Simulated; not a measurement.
# CH6BNSi: a spread of methods and bases

How do the results and run time of CH6BNSi respond when the settings are drawn wide?

Program: an electronic-structure code, Gaussian basis. Level of theory: the settings change from run to run. These are calculated values, not measurements.

## Step 1: The molecule

An earlier PBE0-D4 in a triple-zeta def2 set relaxation fixed the geometry.

SMILES `CB1N[SiH2]1`, 10 atoms, charge 0, spin multiplicity 1.

Atoms are counted from 1 here; the program's logs count them from 0.

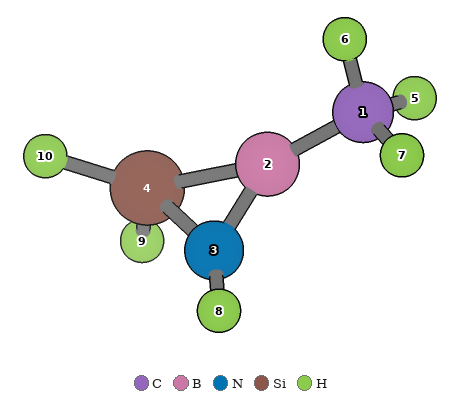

The structure; carbon purple, boron pink, nitrogen blue, silicon brown, hydrogen green; atoms are numbered from 1 in the order of the file.

## Step 2: HSE06/STO-3G

Options: D4 dispersion, the search for lower states set to off.

File in.yaml:

```yaml
crystal:
  periodic: [false, false, false]
  atoms:
    - {symbol: C, position_ang: [-1.190182, 0.684239, -1.058673]}
    - {symbol: B, position_ang: [-0.118927, 0.085433, -0.108763]}
    - {symbol: N, position_ang: [0.362532, -1.154865, 0.263945]}
    - {symbol: Si, position_ang: [1.313813, -0.011246, 1.195391]}
    - {symbol: H, position_ang: [-1.890824, 1.309515, -0.497754]}
    - {symbol: H, position_ang: [-0.717653, 1.343525, -1.792958]}
    - {symbol: H, position_ang: [-1.760208, -0.078534, -1.596277]}
    - {symbol: H, position_ang: [0.178337, -2.122295, 0.043322]}
    - {symbol: H, position_ang: [1.137403, -0.102076, 2.669606]}
    - {symbol: H, position_ang: [2.768610, -0.004996, 0.885163]}
basis:
  gaussian: {orbitals: STO-3G}
hamiltonian: {xc: {name: HSE06}, dispersion: d4}
scf: {lower_state_search: off}
output: {forces: true}
```

The run is started by

```console
$ dft run in.yaml --threads 2 --pin off --events-out ev --progress --plain --max-ram 4352MiB
```

The program printed (excerpt; [...] marks lines left out):

```text
Functional definition: HSE06
  name "HSE06"
  cite "Heyd, Scuseria & Ernzerhof, J. Chem. Phys. 118, 8207 (2003) doi:10.1063/1.1564060"
  cite "Krukau, Vydrov, Izmaylov & Scuseria, J. Chem. Phys. 125, 224106 (2006) doi:10.1063/1.2404663"
  cite "Heyd & Scuseria, J. Chem. Phys. 120, 7274 (2004) doi:10.1063/1.1668634"
  cite "Ernzerhof & Perdew, J. Chem. Phys. 109, 3313 (1998) doi:10.1063/1.476928"
  cite "Perdew, Burke & Ernzerhof, Phys. Rev. Lett. 77, 3865 (1996) doi:10.1103/PhysRevLett.77.3865"
  parent pbe
[...]
  # The whole range is PBE's own exchange, as in plane waves. The composition of these papers is wPBEh.
[...]
379 factors; integrals over basis functions are off by at most 8.4e-5 eV
72 factors; integrals over basis functions are off by at most 2.0e-7 eV
[...]
mean field -11039.20830219 eV, -405.6834224614 hartree, gradient 2.9e-6 eV, S^2 0.000000; 0 other end points of the search recorded, 0 dependent functions left out
[...]
reference -11039.20832646 eV, -405.6834233531 hartree; 19, 19 occupied and 11, 11 virtual orbitals, 379 factors
Total energy: -11039.34665685 eV, -405.6885069012 hartree
Atom 0 at    -1.190182     0.684239    -1.058673 Å, force     0.068582     0.263006     0.059685 eV/Å
Atom 1 at    -0.118927     0.085433    -0.108763 Å, force     1.299624    -0.934742     1.141557 eV/Å
Atom 2 at     0.362532    -1.154865     0.263945 Å, force     0.017576     1.898016     0.119870 eV/Å
Atom 3 at     1.313813    -0.011246     1.195391 Å, force    -0.003609     0.527576     0.026028 eV/Å
Atom 4 at    -1.890824     1.309515    -0.497754 Å, force    -0.199848     0.062506     0.049891 eV/Å
Atom 5 at    -0.717653     1.343525    -1.792958 Å, force     0.023771     0.069683    -0.198173 eV/Å
Atom 6 at    -1.760208    -0.078534    -1.596277 Å, force    -0.073881    -0.087550    -0.066083 eV/Å
Atom 7 at     0.178337    -2.122295     0.043322 Å, force    -0.272766    -1.626516    -0.337710 eV/Å
Atom 8 at     1.137403    -0.102076     2.669606 Å, force     0.069981    -0.055825    -0.943997 eV/Å
Atom 9 at     2.768610    -0.004996     0.885163 Å, force    -0.929429    -0.116154     0.148933 eV/Å
Dipole moment:     0.031680    -0.143319     0.020119 e Å
Checks for a lower state left out: stability, starts, cluster_reference, orbital_swaps, neighbouring_geometries, increment
```

It took 0.6 s on 2 threads of Arm Neoverse V2, shared host.

Largest force 1.966 eV/Å, dipole 0.71 D.

## Step 3: wB97X-V/def2-SVPD

This run has charge +1, multiplicity 2, restricted open-shell orbitals, atoms shaken by 0.03 Å, a point charge of 2.00 e beside it.

File in.yaml:

```yaml
crystal:
  periodic: [false, false, false]
  atoms:
    - {symbol: C, position_ang: [-1.217949, 0.690343, -1.097231]}
    - {symbol: B, position_ang: [-0.072431, 0.069416, -0.069743]}
    - {symbol: N, position_ang: [0.384777, -1.127208, 0.263675]}
    - {symbol: Si, position_ang: [1.345545, -0.030149, 1.183012]}
    - {symbol: H, position_ang: [-1.896196, 1.372535, -0.498296]}
    - {symbol: H, position_ang: [-0.693519, 1.370860, -1.775679]}
    - {symbol: H, position_ang: [-1.795936, -0.121149, -1.572141]}
    - {symbol: H, position_ang: [0.109085, -2.110069, 0.006834]}
    - {symbol: H, position_ang: [1.136170, -0.094682, 2.710428]}
    - {symbol: H, position_ang: [2.753576, -0.014336, 0.879671]}
basis:
  gaussian: {orbitals: def2-SVPD, point_charges: [{charge: 2.00, position_ang: [6.532, -0.167, -0.959]}]}
total_charge: 1
magnetization: {spin_polarized: false, initial_magnetization: 1}
hamiltonian: {xc: {name: wB97X-V}}
output: {forces: true}
```

The command is unchanged.

The program printed (excerpt; [...] marks lines left out):

```text
Functional definition: wB97X-V
  name "wB97X-V"
  cite "Mardirossian & Head-Gordon, Phys. Chem. Chem. Phys. 16, 9904 (2014) doi:10.1039/C3CP54374A"
  cite "Becke, J. Chem. Phys. 107, 8554 (1997) doi:10.1063/1.475007"
  cite "Vydrov & Van Voorhis, J. Chem. Phys. 133, 244103 (2010) doi:10.1063/1.3521275"
[...]
      + integral(e_c_pw_opposite_spin*poly(b97_u_opposite, cos0, cos1)) + vv10(b, c)
1124 factors; their error is unknown
493 factors; integrals over basis functions are off by at most 4.5e-6 eV
[...]
mean field -11158.36428183 eV, -410.0623239465 hartree, gradient 5.1e-5 eV, S^2 0.750000; 0 other end points of the search recorded, 0 dependent functions left out
[...]
reference -11158.36427959 eV, -410.0623238640 hartree; 19, 18 occupied and 113, 114 virtual orbitals, 1124 factors
Total energy: -11158.36427959 eV, -410.0623238640 hartree
Atom 0 at    -1.217949     0.690343    -1.097231 Å, force     1.019618     1.450122     2.474108 eV/Å
Atom 1 at    -0.072431     0.069416    -0.069743 Å, force    -5.455372     0.367618    -4.834036 eV/Å
Atom 2 at     0.384777    -1.127208     0.263675 Å, force     0.203147    -1.420953    -0.115722 eV/Å
Atom 3 at     1.345545    -0.030149     1.183012 Å, force     1.699609    -1.243341     4.725310 eV/Å
Atom 4 at    -1.896196     1.372535    -0.498296 Å, force     0.378706    -0.701030    -0.517517 eV/Å
Atom 5 at    -0.693519     1.370860    -1.775679 Å, force    -0.098524    -0.083658    -0.522172 eV/Å
Atom 6 at    -1.795936    -0.121149    -1.572141 Å, force     0.320984    -0.152319     0.079263 eV/Å
Atom 7 at     0.109085    -2.110069     0.006834 Å, force     0.463883     0.923885     0.524634 eV/Å
Atom 8 at     1.136170    -0.094682     2.710428 Å, force    -0.004912     0.500270    -1.076587 eV/Å
Atom 9 at     2.753576    -0.014336     0.879671 Å, force     0.930649     0.359035    -0.589263 eV/Å
Dipole moment:    -0.355234    -0.101710     0.087210 e Å
```

Run time: 16 s. Hardware: 2 threads of Arm Neoverse V2, shared host; peak memory 0.59 GiB.

Largest force 7.298 eV/Å.

## Step 4: PBEsol/pcseg-2

Options: density fitting with def2-universal-jkfit, D3(BJ) dispersion.

File in.yaml:

```yaml
crystal:
  periodic: [false, false, false]
  atoms:
    - {symbol: C, position_ang: [-1.190182, 0.684239, -1.058673]}
    - {symbol: B, position_ang: [-0.118927, 0.085433, -0.108763]}
    - {symbol: N, position_ang: [0.362532, -1.154865, 0.263945]}
    - {symbol: Si, position_ang: [1.313813, -0.011246, 1.195391]}
    - {symbol: H, position_ang: [-1.890824, 1.309515, -0.497754]}
    - {symbol: H, position_ang: [-0.717653, 1.343525, -1.792958]}
    - {symbol: H, position_ang: [-1.760208, -0.078534, -1.596277]}
    - {symbol: H, position_ang: [0.178337, -2.122295, 0.043322]}
    - {symbol: H, position_ang: [1.137403, -0.102076, 2.669606]}
    - {symbol: H, position_ang: [2.768610, -0.004996, 0.885163]}
basis:
  gaussian: {orbitals: pcseg-2, fitting: {mean_field: def2-universal-jkfit}}
hamiltonian: {xc: {name: PBEsol}, dispersion: d3bj}
output: {forces: true}
```

Launched as before.

The program printed (excerpt; [...] marks lines left out):

```text
Functional definition: PBEsol
  name "PBEsol"
  cite "Perdew et al., Phys. Rev. Lett. 100, 136406 (2008) doi:10.1103/PhysRevLett.100.136406"
  cite "Perdew, Burke & Ernzerhof, Phys. Rev. Lett. 77, 3865 (1996) doi:10.1103/PhysRevLett.77.3865"
  parent pbesol
[...]
463 factors; integrals over basis functions are off by at most 1.2e0 eV
[...]
mean field -11143.30369426 eV, -409.5088575616 hartree, gradient 3.8e-5 eV, S^2 0.000000; 0 other end points of the search recorded, 0 dependent functions left out
[...]
reference -11143.30375128 eV, -409.5088596568 hartree; 19, 19 occupied and 189, 189 virtual orbitals, 463 factors
Total energy: -11143.37563361 eV, -409.5115012837 hartree
Atom 0 at    -1.190182     0.684239    -1.058673 Å, force     0.226307    -0.158890     0.201240 eV/Å
Atom 1 at    -0.118927     0.085433    -0.108763 Å, force    -0.166163     0.160106    -0.144741 eV/Å
Atom 2 at     0.362532    -1.154865     0.263945 Å, force     0.012828     0.152524     0.021253 eV/Å
Atom 3 at     1.313813    -0.011246     1.195391 Å, force     0.063542     0.197548     0.068531 eV/Å
Atom 4 at    -1.890824     1.309515    -0.497754 Å, force    -0.187278     0.185482     0.142571 eV/Å
Atom 5 at    -0.717653     1.343525    -1.792958 Å, force     0.117660     0.194388    -0.193902 eV/Å
Atom 6 at    -1.760208    -0.078534    -1.596277 Å, force    -0.157340    -0.207973    -0.149183 eV/Å
Atom 7 at     0.178337    -2.122295     0.043322 Å, force    -0.074010    -0.484692    -0.094024 eV/Å
Atom 8 at     1.137403    -0.102076     2.669606 Å, force    -0.039297    -0.026137     0.207098 eV/Å
Atom 9 at     2.768610    -0.004996     0.885163 Å, force     0.203750    -0.012358    -0.058843 eV/Å
Dipole moment:    -0.130836    -0.186971    -0.130804 e Å
```

Wall time 1.9 s (2 threads of Arm Neoverse V2, shared host).

Largest force 0.499 eV/Å, dipole 1.26 D.

## Step 5: wB97/aug-cc-pVDZ

Set apart from the defaults: charge +1, multiplicity 2.

Changes to in.yaml since step 4:

```diff
@@ -14,4 +14,5 @@
 basis:
-  gaussian: {orbitals: pcseg-2, fitting: {mean_field: def2-universal-jkfit}}
-hamiltonian: {xc: {name: PBEsol}, dispersion: d3bj}
-output: {forces: true}
+  gaussian: {orbitals: aug-cc-pVDZ}
+total_charge: 1
+magnetization: {spin_polarized: true, initial_magnetization: 1}
+hamiltonian: {xc: {name: wB97}}
```

Same command.

The program printed (excerpt; [...] marks lines left out):

```text
Functional definition: wB97
  name "wB97"
  cite "Chai & Head-Gordon, J. Chem. Phys. 128, 084106 (2008) doi:10.1063/1.2834918"
  cite "Becke, J. Chem. Phys. 107, 8554 (1997) doi:10.1063/1.475007"
[...]
  # The coefficients of nought are those of the uniform gas.
[...]
      + integral(e_c_pw_opposite_spin*poly(b97_u_opposite, 1, cos1, cos2, cos3, cos4))
1376 factors; their error is unknown
779 factors; integrals over basis functions are off by at most 8.2e-6 eV
[...]
mean field -11169.25398555 eV, -410.4625131767 hartree, gradient 3.8e-5 eV, S^2 0.753332; 2 other end points of the search recorded, 0 dependent functions left out
reference -11169.25396941 eV, -410.4625125835 hartree; 19, 18 occupied and 131, 132 virtual orbitals, 1376 factors
Total energy: -11169.25396941 eV, -410.4625125835 hartree
```

It took 15 s on 2 threads of Arm Neoverse V2, shared host; peak memory 0.48 GiB.

⟨S²⟩ 0.753.

## Step 6: PBEsol/pcseg-2

Set apart from the defaults: coordinates scaled by 1.05, a point charge of 2.00 e beside it, high accuracy.

File in.yaml:

```yaml
crystal:
  periodic: [false, false, false]
  atoms:
    - {symbol: C, position_ang: [-1.249691, 0.718451, -1.111606]}
    - {symbol: B, position_ang: [-0.124873, 0.089705, -0.114201]}
    - {symbol: N, position_ang: [0.380659, -1.212609, 0.277142]}
    - {symbol: Si, position_ang: [1.379503, -0.011808, 1.255161]}
    - {symbol: H, position_ang: [-1.985365, 1.374990, -0.522642]}
    - {symbol: H, position_ang: [-0.753535, 1.410701, -1.882606]}
    - {symbol: H, position_ang: [-1.848219, -0.082460, -1.676091]}
    - {symbol: H, position_ang: [0.187253, -2.228410, 0.045488]}
    - {symbol: H, position_ang: [1.194273, -0.107180, 2.803086]}
    - {symbol: H, position_ang: [2.907040, -0.005246, 0.929421]}
basis:
  gaussian: {orbitals: pcseg-2, point_charges: [{charge: 2.00, position_ang: [6.050, 0.731, 0.410]}]}
hamiltonian: {xc: {name: PBEsol}}
accuracy: high
output: {forces: true}
```

Launched as before.

The program printed (excerpt; [...] marks lines left out):

```text
Functional definition: PBEsol
  name "PBEsol"
  cite "Perdew et al., Phys. Rev. Lett. 100, 136406 (2008) doi:10.1103/PhysRevLett.100.136406"
  cite "Perdew, Burke & Ernzerhof, Phys. Rev. Lett. 77, 3865 (1996) doi:10.1103/PhysRevLett.77.3865"
  parent pbesol
[...]
3807 factors; integrals over basis functions are off by at most 2.2e-8 eV
[...]
mean field -11143.80094111 eV, -409.5271310462 hartree, gradient 4.4e-8 eV, S^2 0.000000; 0 other end points of the search recorded, 0 dependent functions left out
[...]
reference -11143.80094615 eV, -409.5271312314 hartree; 19, 19 occupied and 189, 189 virtual orbitals, 3807 factors
Total energy: -11143.80094615 eV, -409.5271312314 hartree
Atom 0 at    -1.249691     0.718451    -1.111606 Å, force     0.419370     0.080906     0.369812 eV/Å
Atom 1 at    -0.124873     0.089705    -0.114201 Å, force    -0.191295    -1.387959    -0.471950 eV/Å
Atom 2 at     0.380659    -1.212609     0.277142 Å, force     0.380804     1.712088     0.055525 eV/Å
Atom 3 at     1.379503    -0.011808     1.255161 Å, force    -2.210694    -0.987137    -0.418189 eV/Å
Atom 4 at    -1.985365     1.374990    -0.522642 Å, force     0.829063    -0.732288    -0.638263 eV/Å
Atom 5 at    -0.753535     1.410701    -1.882606 Å, force    -0.551898    -0.761705     0.849238 eV/Å
Atom 6 at    -1.848219    -0.082460    -1.676091 Å, force     0.764613     0.839803     0.716257 eV/Å
Atom 7 at     0.187253    -2.228410     0.045488 Å, force     0.124844     1.321405     0.421805 eV/Å
Atom 8 at     1.194273    -0.107180     2.803086 Å, force     0.470733    -0.066670    -0.942591 eV/Å
Atom 9 at     2.907040    -0.005246     0.929421 Å, force     0.880956     0.238796    -0.104351 eV/Å
Dipole moment:    -1.193759    -0.244533    -0.210533 e Å
```

It took 17 s on 2 threads of Arm Neoverse V2, shared host; peak memory 1 GiB.

Largest force 2.457 eV/Å, dipole 5.94 D.

## Step 7: SVWN5/def2-SVP

Set apart from the defaults: atoms shaken by 0.08 Å, the search for lower states set to off.

File in.yaml:

```yaml
crystal:
  periodic: [false, false, false]
  atoms:
    - {symbol: C, position_ang: [-1.150164, 0.619078, -1.153768]}
    - {symbol: B, position_ang: [-0.000223, 0.230512, -0.117674]}
    - {symbol: N, position_ang: [0.368033, -1.193720, 0.324854]}
    - {symbol: Si, position_ang: [1.292756, 0.025338, 1.377014]}
    - {symbol: H, position_ang: [-1.978355, 1.341748, -0.645492]}
    - {symbol: H, position_ang: [-0.807478, 1.344410, -1.861023]}
    - {symbol: H, position_ang: [-1.880904, 0.082093, -1.619060]}
    - {symbol: H, position_ang: [0.193946, -2.191918, 0.090695]}
    - {symbol: H, position_ang: [0.945451, -0.211044, 2.630183]}
    - {symbol: H, position_ang: [2.777424, 0.011897, 0.969163]}
basis:
  gaussian: {orbitals: def2-SVP}
hamiltonian: {xc: {name: SVWN5}}
scf: {lower_state_search: off}
output: {forces: true}
```

Same command.

The program printed (excerpt; [...] marks lines left out):

```text
Functional definition: SVWN5
  name "SVWN5"
  cite "Dirac, Proc. Camb. Phil. Soc. 26, 376 (1930) doi:10.1017/S0305004100016108"
  cite "Slater, Phys. Rev. 81, 385 (1951) doi:10.1103/PhysRev.81.385"
  cite "Vosko, Wilk & Nusair, Can. J. Phys. 58, 1200 (1980) doi:10.1139/p80-159"
[...]
1028 factors; their error is unknown
[...]
mean field -11110.34979081 eV, -408.2978239467 hartree, gradient 6.6e-6 eV, S^2 0.000000; 0 other end points of the search recorded, 0 dependent functions left out
[...]
reference -11110.34982495 eV, -408.2978252015 hartree; 19, 19 occupied and 71, 71 virtual orbitals, 1028 factors
Total energy: -11110.34982495 eV, -408.2978252015 hartree
Atom 0 at    -1.150164     0.619078    -1.153768 Å, force     0.689104     3.951535     3.983911 eV/Å
Atom 1 at    -0.000223     0.230512    -0.117674 Å, force    -0.892080    -4.847781     0.445631 eV/Å
Atom 2 at     0.368033    -1.193720     0.324854 Å, force     0.012994     4.489639    -0.388487 eV/Å
Atom 3 at     1.292756     0.025338     1.377014 Å, force     0.520297    -0.728386    -6.233225 eV/Å
Atom 4 at    -1.978355     1.341748    -0.645492 Å, force     1.794372    -0.917525    -0.156263 eV/Å
Atom 5 at    -0.807478     1.344410    -1.861023 Å, force     0.768222     0.930560    -1.197983 eV/Å
Atom 6 at    -1.880904     0.082093    -1.619060 Å, force    -1.780624    -3.289201    -1.736982 eV/Å
Atom 7 at     0.193946    -2.191918     0.090695 Å, force     0.069119     0.697141     0.099647 eV/Å
Atom 8 at     0.945451    -0.211044     2.630183 Å, force    -0.824086    -0.421835     4.562873 eV/Å
Atom 9 at     2.777424     0.011897     0.969163 Å, force    -0.357319     0.135853     0.620879 eV/Å
Dipole moment:    -0.084276    -0.085617     0.014859 e Å
Checks for a lower state left out: stability, starts, cluster_reference, orbital_swaps, neighbouring_geometries, increment
```

Run time: 0.6 s. Hardware: 2 threads of Arm Neoverse V2, shared host.

Largest force 6.297 eV/Å, dipole 0.58 D.

## Step 8: wPBEh/def2-SVPD

Set apart from the defaults: multiplicity 3, restricted open-shell orbitals.

File in.yaml:

```yaml
crystal:
  periodic: [false, false, false]
  atoms:
    - {symbol: C, position_ang: [-1.190182, 0.684239, -1.058673]}
    - {symbol: B, position_ang: [-0.118927, 0.085433, -0.108763]}
    - {symbol: N, position_ang: [0.362532, -1.154865, 0.263945]}
    - {symbol: Si, position_ang: [1.313813, -0.011246, 1.195391]}
    - {symbol: H, position_ang: [-1.890824, 1.309515, -0.497754]}
    - {symbol: H, position_ang: [-0.717653, 1.343525, -1.792958]}
    - {symbol: H, position_ang: [-1.760208, -0.078534, -1.596277]}
    - {symbol: H, position_ang: [0.178337, -2.122295, 0.043322]}
    - {symbol: H, position_ang: [1.137403, -0.102076, 2.669606]}
    - {symbol: H, position_ang: [2.768610, -0.004996, 0.885163]}
basis:
  gaussian: {orbitals: def2-SVPD}
magnetization: {spin_polarized: false, initial_magnetization: 2}
hamiltonian: {xc: {name: wPBEh}}
output: {forces: true}
```

Same command.

The program printed (excerpt; [...] marks lines left out):

```text
Functional definition: wPBEh
  name "wPBEh"
  cite "Heyd, Scuseria & Ernzerhof, J. Chem. Phys. 118, 8207 (2003) doi:10.1063/1.1564060"
  cite "Krukau, Vydrov, Izmaylov & Scuseria, J. Chem. Phys. 125, 224106 (2006) doi:10.1063/1.2404663"
  cite "Heyd & Scuseria, J. Chem. Phys. 120, 7274 (2004) doi:10.1063/1.1668634"
  cite "Ernzerhof & Perdew, J. Chem. Phys. 109, 3313 (1998) doi:10.1063/1.476928"
  cite "Perdew, Burke & Ernzerhof, Phys. Rev. Lett. 77, 3865 (1996) doi:10.1103/PhysRevLett.77.3865"
  parent pbe
[...]
1132 factors; their error is unknown
163 factors; integrals over basis functions are off by at most 4.2e-7 eV
[...]
mean field -11163.12340622 eV, -410.2372185419 hartree, gradient 5.8e-6 eV, S^2 2.000000; 5 other end points of the search recorded, 0 dependent functions left out
[...]
Atom 0 at    -1.190182     0.684239    -1.058673 Å, force     0.745264     0.916997    -0.055344 eV/Å
Atom 1 at    -0.118927     0.085433    -0.108763 Å, force    -4.196568    -1.031257    -1.400986 eV/Å
Atom 2 at     0.362532    -1.154865     0.263945 Å, force     0.415947     0.687520     0.260062 eV/Å
Atom 3 at     1.313813    -0.011246     1.195391 Å, force     3.009360    -0.098413     2.129040 eV/Å
Atom 4 at    -1.890824     1.309515    -0.497754 Å, force    -0.204636     0.092360     0.069588 eV/Å
Atom 5 at    -0.717653     1.343525    -1.792958 Å, force    -0.075233     0.184221    -0.388874 eV/Å
Atom 6 at    -1.760208    -0.078534    -1.596277 Å, force     0.046183    -0.353236    -0.060818 eV/Å
Atom 7 at     0.178337    -2.122295     0.043322 Å, force     0.404097    -0.243003    -0.355070 eV/Å
Atom 8 at     1.137403    -0.102076     2.669606 Å, force    -0.384516     0.336052     0.016515 eV/Å
Atom 9 at     2.768610    -0.004996     0.885163 Å, force     0.240104    -0.491240    -0.214112 eV/Å
Dipole moment:    -0.275232    -0.182540    -0.158153 e Å
```

Wall time 23 s (2 threads of Arm Neoverse V2, shared host); peak memory 0.51 GiB.

Largest force 4.543 eV/Å, dipole 1.76 D.

(Continued in part 2 of 2.)
